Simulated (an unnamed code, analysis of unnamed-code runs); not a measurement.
# MnSO4 (Cmcm): does an added hole stay on Mn?

Question: does an added hole stay on the Mn atom where it is started in MnSO4 (Cmcm), and if so, how high is the barrier for a hop to another Mn site nearby? Model: a cell of 48 host atoms.

Method: plane-wave PAW DFT, PBEsol+U; relaxation of all atoms of a supercell at fixed charge in a uniform background; PAW set soft_1, in the unnamed code.

## 1. The structure

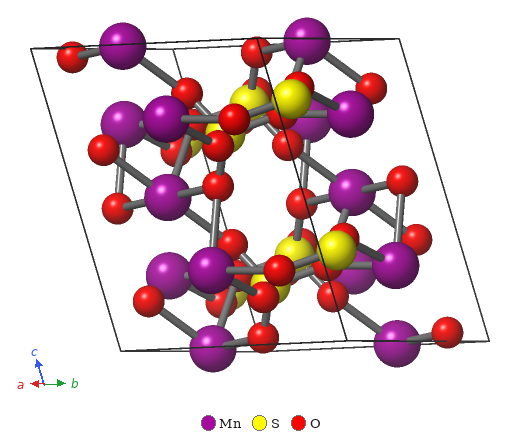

The cell as given, slightly off an axis (manganese purple, sulfur yellow, oxygen red). Some periodic images of atoms are drawn too.

The cell holds 48 atoms: 8 Mn, 8 S and 32 O. Cell: a = 10.622 Å, b = 8.647 Å, c = 9.686 Å, α = 70.6°, β = 50.1°, γ = 59.3°. It derives from MnSO4 (space group Cmcm). Nearest the centre at fractional (0.250, 0.750, 0.500): O38 at 1.41 Å, O45 at 1.41 Å, S10 at 2.32 Å, S13 at 2.32 Å, Mn4 at 2.42 Å, Mn2 at 2.42 Å, O26 at 2.42 Å, O29 at 2.42 Å.

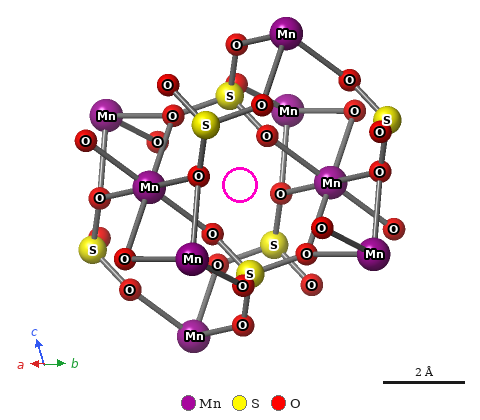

The atoms within 5 Å of the centre. A ring marks the centre wherever it is empty.

Hubbard terms: Mn d 4.5 eV. They were chosen, not fitted, to curb self-interaction in the shells named, the trial site's among them. The two sites are Mn4 and Mn2. The cell's shortest repeat is 8.6 Å. The host's moments were started antiferromagnetic in the unit cell, high spin; both sites carry the same spin direction.

## 2. The cell without the carrier

The neutral cell is relaxed first, from small random displacements, so that bond lengths and moments with the carrier can be set beside those of a relaxed cell without it.

Input file neutral.relax/input.yaml:

```yaml
crystal:
  lattice:
    - [0.0, 8.12012319, 6.84789516]
    - [5.27984312, -1.4e-07, 6.84789533]
    - [5.27984312, 8.12012333, -1.7e-07]
  atoms:
    - { symbol: Mn, position: [0.0, 0.0, 0.0], spin: 5.0 }
    - { symbol: Mn, position: [0.0, 0.0, 0.5], spin: 5.0 }
    - { symbol: Mn, position: [0.5, 0.5, 0.0], spin: 5.0 }
    - { symbol: Mn, position: [0.5, 0.5, 0.5], spin: 5.0 }
    - { symbol: Mn, position: [0.25, 0.25, 0.25], spin: -5.0 }
    - { symbol: Mn, position: [0.25, 0.25, 0.75], spin: -5.0 }
    - { symbol: Mn, position: [0.75, 0.75, 0.25], spin: -5.0 }
    - { symbol: Mn, position: [0.75, 0.75, 0.75], spin: -5.0 }
    - { symbol: S, position: [0.05112, 0.69888, 0.30112] }
    - { symbol: S, position: [0.05112, 0.69888, 0.80112] }
    - { symbol: S, position: [0.55112, 0.19888, 0.30112] }
    - { symbol: S, position: [0.55112, 0.19888, 0.80112] }
    - { symbol: S, position: [0.44888, 0.80112, 0.19888] }
    - { symbol: S, position: [0.44888, 0.80112, 0.69888] }
    - { symbol: S, position: [0.94888, 0.30112, 0.19888] }
    - { symbol: S, position: [0.94888, 0.30112, 0.69888] }
    - { symbol: O, position: [0.010201, 0.239799, 0.028663] }
    - { symbol: O, position: [0.010201, 0.239799, 0.528663] }
    - { symbol: O, position: [0.510201, 0.739799, 0.028663] }
    - { symbol: O, position: [0.510201, 0.739799, 0.528663] }
    - { symbol: O, position: [0.489799, 0.260201, 0.471337] }
    - { symbol: O, position: [0.489799, 0.260201, 0.971337] }
    - { symbol: O, position: [0.989799, 0.760201, 0.471337] }
    - { symbol: O, position: [0.989799, 0.760201, 0.971337] }
    - { symbol: O, position: [0.221337, 0.528663, 0.239799] }
    - { symbol: O, position: [0.221337, 0.528663, 0.739799] }
    - { symbol: O, position: [0.721337, 0.028663, 0.239799] }
    - { symbol: O, position: [0.721337, 0.028663, 0.739799] }
    - { symbol: O, position: [0.278663, 0.971337, 0.260201] }
    - { symbol: O, position: [0.278663, 0.971337, 0.760201] }
    - { symbol: O, position: [0.778663, 0.471337, 0.260201] }
    - { symbol: O, position: [0.778663, 0.471337, 0.760201] }
    - { symbol: O, position: [0.088123, 0.341673, 0.158327] }
    - { symbol: O, position: [0.088123, 0.341673, 0.658327] }
    - { symbol: O, position: [0.588123, 0.841673, 0.158327] }
    - { symbol: O, position: [0.588123, 0.841673, 0.658327] }
    - { symbol: O, position: [0.091673, 0.838123, 0.161877] }
    - { symbol: O, position: [0.091673, 0.838123, 0.661877] }
    - { symbol: O, position: [0.591673, 0.338123, 0.161877] }
    - { symbol: O, position: [0.591673, 0.338123, 0.661877] }
    - { symbol: O, position: [0.411877, 0.158327, 0.341673] }
    - { symbol: O, position: [0.411877, 0.158327, 0.841673] }
    - { symbol: O, position: [0.911877, 0.658327, 0.341673] }
    - { symbol: O, position: [0.911877, 0.658327, 0.841673] }
    - { symbol: O, position: [0.408327, 0.661877, 0.338123] }
    - { symbol: O, position: [0.408327, 0.661877, 0.838123] }
    - { symbol: O, position: [0.908327, 0.161877, 0.338123] }
    - { symbol: O, position: [0.908327, 0.161877, 0.838123] }
basis:
  ecutwfc: 420
  xc_grid: 2
hamiltonian:
  xc: pbesol
  hubbard:
    sites: [{ species: Mn, l: d, u_eff: 4.5 }]
    projectors: ortho-atomic
  pseudopotentials: { kind: paw, paw: { folder: soft_1 }, xc_functional: pbe }
kpoints:
  mp_grid: { grid: [1, 1, 1] }
magnetization:
  spin_polarized: true
  initial_magnetization: 0
  spin_locking: { lock_magnetization: hard }
scf:
  occupations: { method: fermi_dirac, width: 0.01 }
  max_iter: 120
  lower_state_search: "off"
output:
  forces: true
relax:
  f_tol: 0.02
  max_steps: 70
  random_displacement: { amplitude: 0.04, seed: 139 }
checkpoint:
  write: "../neutral.relax.run"
  compress: false
  write_wavefunctions: true
  write_every: 100000
```

Started as:

```console
dft run input.yaml --threads 8 --pin off --max-ram 18841MiB --backend cpu --events-out ev --progress --plain --runs-dir out
```

Numbers of over 12 decimals in the logs are rounded to 6 here.

The program printed:

```text
[... repeated set-up lines and file paths are left out, and long positions are rounded to six places ...]
Engine: dft, aarch64-unknown-linux-gnu
Pseudopotentials: kind: paw
Pseudopotential: Mn, paw, valence charge 15, recommended cutoff 420 eV (normal), soft_1/Mn.paw
Pseudopotential: S, paw, valence charge 6, recommended cutoff 420 eV (normal), soft_1/S.paw
Pseudopotential: O, paw, valence charge 6, recommended cutoff 420 eV (normal), soft_1/O.paw
Functional definition: PBEsol
  exchange = pbesol_x
  correlation = pbesol_c
Crystal: 48 atoms, lattice volume = 587.179 Å³
Basis set: ecut = 420 eV, 11465 PW (Γ), exchange–correlation on 144×120×144 points (8 copies of the dense FFT grid, shifted against one another)
Bands: 228, of which v1, the nominal top of the filled ones, is band 180 counted from 1 (179 counted from 0)
Symmetry: 1 space group operations
k-points: 1
Non-local potential: Mn, projectors of the file, l = 0: 3, l = 1: 2, l = 2: 3, l = 3: 1
Non-local potential: S, projectors of the file, l = 0: 2, l = 1: 2, l = 2: 1
Non-local potential: O, projectors of the file, l = 0: 2, l = 1: 2, l = 2: 1
PAW form: soft (Blöchl's): semilocal exchange-correlation on the pseudo side does not see the compensation charge
PAW frozen core: Mn, regenerated for the run's functional, and the local potential with it (the file was generated under x = pbe(κ = 0.804, μ = 0.219515), c = pbe(β = 0.066725))
PAW frozen core: S, regenerated for the run's functional, and the local potential with it (the file was generated under x = pbe(κ = 0.804, μ = 0.219515), c = pbe(β = 0.066725))
[...]
atom  23  O     -0.00067020     0.00025759     0.00052896
  [... 2 atoms left out ...]
  atom  26  O     -0.00085281     0.00061526    -0.00035643
  [... 2 atoms left out ...]
  atom  29  O      0.00005854     0.00017571    -0.00044666
  [... 8 atoms left out ...]
  atom  38  O      0.00015323     0.00043130    -0.00196393
  [... 6 atoms left out ...]
  atom  45  O      0.00055247    -0.00050975    -0.00091818
[...]
max |Σ_I F_I| component: 2.16e-4 eV/Å
--- Band table (eV) ---
  k-point 0 ↑: bands = ["-74.4819", "-74.4818", "-74.4818", "-74.4818", [... 220 left out ...] "13.9975", "14.1633", "14.1636", "14.2041"]
  k-point 0 ↓: bands = ["-74.4821", "-74.4820", "-74.4817", "-74.4810", [... 220 left out ...] "13.9974", "14.1634", "14.1635", "14.2041"]
Occupation matrices written to <dir>
--- Relaxed structure (5 steps of the walk, 5 accepted, 0 SCFs on fresh bases) ---
  F+E_penalty+E_count = -55959.93001744 eV   max|allowed force component| = 2.070e-3 eV/Å
  atoms:
    - { symbol: Mn, position: [-0.000230, 0.000180, -0.000130] }
    - { symbol: Mn, position: [-0.000185, 9.116466774251061e-5, 0.499776] }
    [... 1 atom left out ...]
    - { symbol: Mn, position: [0.499794, 0.500148, 0.499862] }
[...]
- { symbol: S, position: [0.051166, 0.698839, 0.801063] }
[...]
- { symbol: S, position: [0.448591, 0.801370, 0.198407] }
[...]
- { symbol: O, position: [0.509652, 0.740287, 0.528373] }
[...]
- { symbol: O, position: [0.989752, 0.760138, 0.471209] }
[...]
- { symbol: O, position: [0.221264, 0.528718, 0.739919] }
    [... 2 atoms left out ...]
    - { symbol: O, position: [0.278453, 0.971461, 0.259783] }
    [... 8 atoms left out ...]
    - { symbol: O, position: [0.092047, 0.837928, 0.661799] }
    [... 6 atoms left out ...]
    - { symbol: O, position: [0.407932, 0.662139, 0.337534] }
    [... 3 atoms left out ...]
[key lines of the parts left out:]
SCF converged after 8 iterations
Magnetization: 0.0000 μB (180.0000 up, 180.0000 down)
Free energy (F): -55959.930017 eV
Fermi energy:    7.469436 (↑ 7.469409, ↓ 7.469463) eV
```

It took 35 s on 8 threads of Arm Neoverse N1, shared host; peak memory 1.2 GiB.

The largest displacement from an ideal site is 0.006 Å.

(Continued in part 2 of 2.)

[Logs are printed without paths, hosts, clocks, repeated set-up lines and the standing remarks that a program may print on its own settings, such as how far it seeks lower states.]

[Hosts, paths, dates, database ids (printed as entryN), source tags and the programs' standing remarks are cut or masked in the printed files.]
